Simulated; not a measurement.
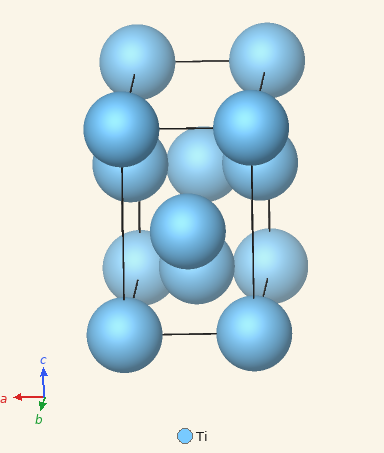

View from a general direction, drawn as a spheres-only model. The box is the unit cell; atoms on or close to its faces, edges and corners are drawn wherever they repeat.

Ti, a = 2.84 Å, b = 4.53 Å, c = 4.87 Å, α = 86.38°, β = 89.17°, γ = 83.65°.

Method used: DFT LDA, scalar-relativistic, plane waves, PAW. It ran with wavefunction cutoff 420 eV, k-points about 0.26 Å⁻¹ apart, Gaussian smearing of 0.1 eV, no spin polarisation.

Question: What is the electronic character?

Answer: A metal: bands cross the Fermi level.

Question: Give the pressure and its sign.

Answer: The computed pressure is 4.1 GPa (compressed: it would expand). The stress isn't hydrostatic: its largest component is 7.6 GPa.

The cell started as a structure listed in the Materials Project. The cell was then strained or its atoms displaced on purpose. The program was used for an electronic-structure calculation on it.

At this level of theory the cell isn't at rest (compressed, at 4 GPa), so its distances can differ from those at equilibrium, the more so the softer the solid.

Time and hardware: the LDA single point behind this (4 atoms in its input) needed 10 s on 4 threads of Intel Xeon Platinum 8488C (Sapphire Rapids), with a peak memory of 0.83 GiB. The host was shared, so the time is rough. The program was a development build.
